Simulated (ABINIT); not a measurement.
# NiTe: hubbard response calculation (part 1 of 3)

- system: NiTe (4 atoms in the cell)
- method: Kohn-Sham DFT of a periodic cell, PBEsol, DFT+U, unnamed-code PAW PBE default generated set, frozen core, spin-polarised (ABINIT 10.8.3)

The structure derives from an entry of the Crystallography Open Database.

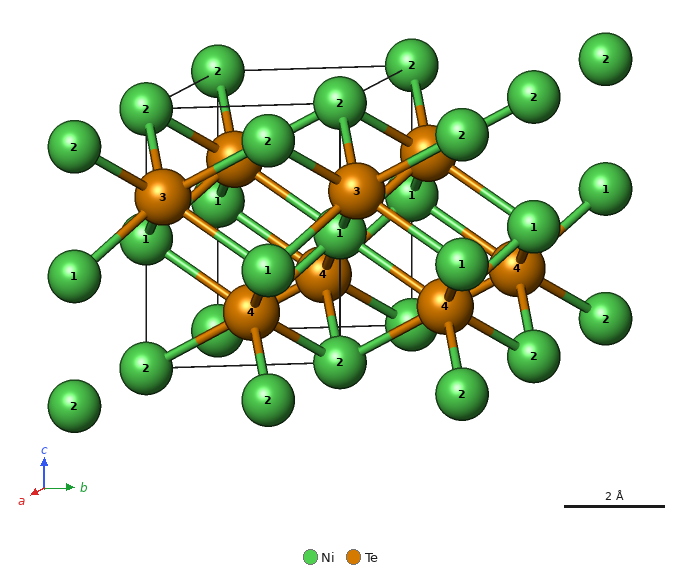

*The structure (ball-and-stick view of the cell of the calculation, repeated 2 × 2 × 1, seen slightly off an axis; atoms are numbered from 1 in the order of the input).*

## Input
```
# Datasets
ndtset 2

# Pseudopotentials
pp_dirpath "./"
pseudos "Ni.GGA_PBE-dft.xml, Te.GGA_PBE-dft.xml"

# Structure
acell 3*1.0 Angstrom
rprim
     3.9570000000     0.0000000000     0.0000000000
    -1.9785000000     3.4268625228     0.0000000000
     0.0000000000     0.0000000000     5.3540000000
ntypat 2
znucl 28 52
natom 4
typat 1 1 2 2
xred
            0.0            0.0            1/2
            0.0            0.0            0.0
            2/3            1/3            3/4
            1/3            2/3            1/4

# Plane-wave basis
ecut 419.055348 eV
pawecutdg 30.8
pawxcdev 0

# k points
kptopt 2
ngkpt 4 4 2
nshiftk 1
shiftk 0.0 0.0 0.0

# Exchange and correlation
ixc -116133

# Bands and occupations
nband 42
occopt 3
tsmear 0.05 eV

# Spin
nsppol 2
spinat
     0.0000000000     0.0000000000     1.0000000000
     0.0000000000     0.0000000000    -1.0000000000
     0.0000000000     0.0000000000     0.0000000000
     0.0000000000     0.0000000000     0.0000000000
nsym 1

# DFT+U
usepawu 1
lpawu 2 -1
upawu 0.0 0.0 eV
jpawu 0.0 0.0 eV
dmatpuopt 2

# SCF cycle
nstep 120
tolvrs 1.0e-9

# Output
prteig 0
prtebands 0
prtden 0
prtwf 0

# Linear response
irdwfk 1
macro_uj 1
pawujat 1
pawujv1 -0.1 eV
pawujv2 0.1 eV
```

## File gs.abi
```
# Pseudopotentials
pp_dirpath "./"
pseudos "Ni.GGA_PBE-dft.xml, Te.GGA_PBE-dft.xml"

# Structure
acell 3*1.0 Angstrom
rprim
     3.9570000000     0.0000000000     0.0000000000
    -1.9785000000     3.4268625228     0.0000000000
     0.0000000000     0.0000000000     5.3540000000
ntypat 2
znucl 28 52
natom 4
typat 1 1 2 2
xred
            0.0            0.0            1/2
            0.0            0.0            0.0
            2/3            1/3            3/4
            1/3            2/3            1/4

# Plane-wave basis
ecut 419.055348 eV
pawecutdg 30.8
pawxcdev 0

# k points
kptopt 2
ngkpt 4 4 2
nshiftk 1
shiftk 0.0 0.0 0.0

# Exchange and correlation
ixc -116133

# Bands and occupations
nband 42
occopt 3
tsmear 0.05 eV

# Spin
nsppol 2
spinat
     0.0000000000     0.0000000000     1.0000000000
     0.0000000000     0.0000000000    -1.0000000000
     0.0000000000     0.0000000000     0.0000000000
     0.0000000000     0.0000000000     0.0000000000
nsym 1

# DFT+U
usepawu 1
lpawu 2 -1
upawu 0.0 0.0 eV
jpawu 0.0 0.0 eV
dmatpuopt 2

# SCF cycle
nstep 120
tolvrs 1.0e-9

# Output
prteig 0
prtebands 0
prtden 0
```

Run on 1 thread of Arm Neoverse V2, 24 GiB of memory available, shared host.

Command:
```bash
abinit gs.abi > log 2>&1
ln -s gso_WFK runi_DS1_WFK
ln -s gso_WFK runi_DS2_WFK
abinit run.abi > log 2>&1
lruj runo_DS1_LRUJ.nc runo_DS2_LRUJ.nc > lruj.log 2>&1
```

## Log
```
.Version 10.8.3 of ABINIT
 DATASET    1 : space group P1 (#  1); Bravais aP (primitive triclinic)
================================================================================
 Values of the parameters that define the memory need for DATASET  1.
     intxc =       0    ionmov =       0      iscf =      17    lmnmax =      32
     lnmax =       9     mgfft =      36  mpssoang =       4    mqgrid =    3001
     natom =       4  nloc_mem =       2    nspden =       2   nspinor =       1
    nsppol =       2      nsym =       1    n1xccc =       1    ntypat =       2
    occopt =       3   xclevel =       2
       mpw =        1426          nfft =       32400          nkpt =          20
 PAW method is used; the additional fine FFT grid is defined by:
   mgfftf=        54    nfftf =     86400
================================================================================
================================================================================

 DATASET    2 : space group P1 (#  1); Bravais aP (primitive triclinic)
================================================================================
 Values of the parameters that define the memory need for DATASET  2.
     intxc =       0    ionmov =       0      iscf =      17    lmnmax =      32
     lnmax =       9     mgfft =      36  mpssoang =       4    mqgrid =    3001
     natom =       4  nloc_mem =       2    nspden =       2   nspinor =       1
    nsppol =       2      nsym =       1    n1xccc =       1    ntypat =       2
    occopt =       3   xclevel =       2
       mpw =        1426          nfft =       32400          nkpt =          20
 PAW method is used; the additional fine FFT grid is defined by:
   mgfftf=        54    nfftf =     86400
================================================================================
================================================================================

--------------------------------------------------------------------------------
------------- Echo of variables that govern the present computation ------------
--------------------------------------------------------------------------------
 -outvars: echo values of preprocessed input variables --------
            acell      1.8897261259E+00  1.8897261259E+00  1.8897261259E+00 Bohr
              amu      5.86900000E+01  1.27600000E+02
         atvshift1      -0.00367   -0.00367   -0.00367   -0.00367   -0.00367
                        -0.00367   -0.00367   -0.00367   -0.00367   -0.00367
                         0.00000    0.00000    0.00000    0.00000    0.00000
                         0.00000    0.00000    0.00000    0.00000    0.00000
                         0.00000    0.00000    0.00000    0.00000    0.00000
                         0.00000    0.00000    0.00000    0.00000    0.00000
                         0.00000    0.00000    0.00000    0.00000    0.00000
                         0.00000    0.00000    0.00000    0.00000    0.00000
         atvshift2       0.00367    0.00367    0.00367    0.00367    0.00367
                         0.00367    0.00367    0.00367    0.00367    0.00367
                         0.00000    0.00000    0.00000    0.00000    0.00000
                         0.00000    0.00000    0.00000    0.00000    0.00000
                         0.00000    0.00000    0.00000    0.00000    0.00000
                         0.00000    0.00000    0.00000    0.00000    0.00000
                         0.00000    0.00000    0.00000    0.00000    0.00000
                         0.00000    0.00000    0.00000    0.00000    0.00000
           diemix      4.50000000E-01
             ecut      1.54000000E+01 Hartree
           irdwfk           1
              ixc     -116133
           jdtset        1    2
           kptopt           2
         kptrlatt        4    0    0      0    4    0      0    0    2
          kptrlen      2.02351874E+01
            lpawu           2      -1
         macro_uj        1
            natom           4
            nband          42
        natvshift        5
           ndtset           2
            ngfft          30      30      36
          ngfftdg          40      40      54
             nkpt          20
           nspden           2
           nsppol           2
            nstep         120
             nsym           1
           ntypat           2
           occopt           3
        pawecutdg      3.08000000E+01 Hartree
           pawujv1    -3.6749322176E-03 Hartree
           pawujv2     3.6749322176E-03 Hartree
         pawxcdev           0
           prtden           0
        prtebands           0
           prteig           0
            prtwf           0
            rprim      3.9570000000E+00  0.0000000000E+00  0.0000000000E+00
                      -1.9785000000E+00  3.4268625228E+00  0.0000000000E+00
                       0.0000000000E+00  0.0000000000E+00  5.3540000000E+00
          spgroup           1
           spinat      0.0000000000E+00  0.0000000000E+00  1.0000000000E+00
                       0.0000000000E+00  0.0000000000E+00 -1.0000000000E+00
                       0.0000000000E+00  0.0000000000E+00  0.0000000000E+00
                       0.0000000000E+00  0.0000000000E+00  0.0000000000E+00
           tolvrs      1.00000000E-09
           tsmear      1.83746611E-03 Hartree
            typat      1  1  2  2
          usepawu           1
           useylm           1
           xangst      0.0000000000E+00  0.0000000000E+00  2.6770000000E+00
                       0.0000000000E+00  0.0000000000E+00  0.0000000000E+00
                       1.9785000000E+00  1.1422875076E+00  4.0155000000E+00
                       9.8792981606E-17  2.2845750152E+00  1.3385000000E+00
            xcart      0.0000000000E+00  0.0000000000E+00  5.0587968391E+00
                       0.0000000000E+00  0.0000000000E+00  0.0000000000E+00
                       3.7388231401E+00  2.1586105464E+00  7.5881952586E+00
                       1.8669167840E-16  4.3172210928E+00  2.5293984195E+00
             xred      0.0000000000E+00  0.0000000000E+00  5.0000000000E-01
                       0.0000000000E+00  0.0000000000E+00  0.0000000000E+00
                       6.6666666667E-01  3.3333333333E-01  7.5000000000E-01
                       3.3333333333E-01  6.6666666667E-01  2.5000000000E-01
            znucl       28.00000   52.00000

================================================================================

 chkinp: Checking input parameters for consistency, jdtset=   1.

 chkinp: Checking input parameters for consistency, jdtset=   2.

================================================================================
== DATASET  1 ==================================================================

--- !DatasetInfo
iteration_state: {dtset: 1, }
dimensions: {natom: 4, nkpt: 20, mband: 42, nsppol: 2, nspinor: 1, nspden: 2, mpw: 1426, }
cutoff_energies: {ecut:  15.4, pawecutdg:  30.8, }
electrons: {nelect:   6.80000000E+01, charge:   0.00000000E+00, occopt:   3.00000000E+00, tsmear:   1.83746611E-03, }
meta: {optdriver: 0, ionmov: 0, optcell: 0, iscf: 17, paral_kgb: 0, }
...

 Real(R)+Recip(G) space primitive vectors, cartesian coordinates (Bohr,Bohr^-1):
 R(1)=  7.4776463  0.0000000  0.0000000  G(1)=  0.1337319  0.0772102  0.0000000
 R(2)= -3.7388231  6.4758316  0.0000000  G(2)=  0.0000000  0.1544203  0.0000000
 R(3)=  0.0000000  0.0000000 10.1175937  G(3)=  0.0000000  0.0000000  0.0988377
 Unit cell volume ucvol=  4.8993414E+02 bohr^3
 Angles (23,13,12)=  9.00000000E+01  9.00000000E+01  1.20000000E+02 degrees

 Coarse grid specifications (used for wave-functions):

 getcut: wavevector=  0.0000  0.0000  0.0000  ngfft=  30  30  36
         ecut(hartree)=     15.400   => boxcut(ratio)=   2.01419

 Fine grid specifications (used for densities):

 getcut: wavevector=  0.0000  0.0000  0.0000  ngfft=  40  40  54
         ecut(hartree)=     30.800   => boxcut(ratio)=   2.13637

--- Pseudopotential description ------------------------------------------------
- pspini: atom type   1  psp file is ./Ni.GGA_PBE-dft.xml
 Pseudopotential format is: paw10
 basis_size (lnmax)=  9 (lmn_size= 31), orbitals=   0   0   0   1   1   2   2   2   3
 Spheres core radius: rc_sph= 2.61160150
 Shapefunction is NUMERIC type: directly read from atomic data file
 Radius for shape functions =  2.61160150
 Compensation charge density is not taken into account in XC energy/potential

- pspini: atom type   2  psp file is ./Te.GGA_PBE-dft.xml
 Pseudopotential format is: paw10
 basis_size (lnmax)=  8 (lmn_size= 32), orbitals=   0   0   1   1   2   2   3   3
 Spheres core radius: rc_sph= 2.63805767
 Shapefunction is NUMERIC type: directly read from atomic data file
 Radius for shape functions =  2.63805767
 Compensation charge density is not taken into account in XC energy/potential

   1.22350509E+04                                ecore*ucvol(ha*bohr**3)
--------------------------------------------------------------------------------

-inwffil : will read wavefunctions from disk file runi_DS1_WFK

 ******************************************
 DFT+U Method used: FLL
 ******************************************

================================================================================

--- !BeginCycle
iteration_state: {dtset: 1, }
solver: {iscf: 17, nstep: 120, nline: 4, wfoptalg: 10, }
tolerances: {tolvrs: 1.00E-09, }
...

     iter   Etot(hartree)      deltaE(h)  residm     nres2   difmagsph maxmagsph
 ETOT  1  -535.11381491856    -5.351E+02 1.432E-04 1.777E-01 4.751E-05 4.751E-05
 ETOT  2  -535.11570914187    -1.894E-03 1.317E-04 4.754E+00 2.081E-05 6.678E-05
 ETOT  3  -535.11365572277     2.053E-03 1.001E-03 2.378E-02 1.627E-05 5.052E-05
 ETOT  4  -535.11372297124    -6.725E-05 6.579E-05 2.487E-03 1.742E-06 5.226E-05
 ETOT  5  -535.11372213363     8.376E-07 5.866E-05 8.423E-04 3.055E-06 5.435E-05
 ETOT  6  -535.11372181093     3.227E-07 6.862E-05 3.171E-04 2.827E-06 5.647E-05
 ETOT  7  -535.11372179320     1.773E-08 3.666E-05 1.648E-04 4.060E-06 5.962E-05
 ETOT  8  -535.11372173491     5.828E-08 4.368E-05 7.275E-06 5.472E-06 6.400E-05
 ETOT  9  -535.11372173339     1.524E-09 2.541E-05 2.029E-07 4.557E-06 6.856E-05
 ETOT 10  -535.11372173354    -1.444E-10 2.974E-05 2.901E-08 5.889E-06 7.445E-05
 ETOT 11  -535.11372173349     4.286E-11 1.730E-05 1.483E-08 4.119E-06 7.857E-05
 ETOT 12  -535.11372173349     2.728E-12 2.051E-05 1.727E-09 4.384E-06 8.295E-05
 ETOT 13  -535.11372173349     6.821E-13 1.184E-05 1.116E-09 5.824E-07 8.237E-05
 ETOT 14  -535.11372173349    -3.070E-12 1.434E-05 1.133E-09 1.644E-06 8.401E-05
 ETOT 15  -535.11372173359    -9.607E-11 8.218E-06 1.972E-07 2.656E-05 5.745E-05
 ETOT 16  -535.11372173351     8.276E-11 1.014E-05 1.690E-08 2.424E-06 5.539E-05
 ETOT 17  -535.11372173349     1.762E-11 5.784E-06 1.769E-09 4.874E-06 5.065E-05
 ETOT 18  -535.11372173348     5.116E-12 7.228E-06 1.450E-08 3.207E-05 1.858E-05
 ETOT 19  -535.11372173348     4.434E-12 4.107E-06 9.506E-11 1.285E-05 5.735E-06

 At SCF step   19       nres2   =  9.51E-11 < tolvrs=  1.00E-09 =>converged.

 Cartesian components of stress tensor (hartree/bohr^3)
  sigma(1 1)=  3.72432710E-05  sigma(3 2)= -1.21794129E-10
  sigma(2 2)=  3.72433508E-05  sigma(3 1)= -2.58093573E-10
  sigma(3 3)=  8.54684057E-05  sigma(2 1)=  1.08433692E-10
```
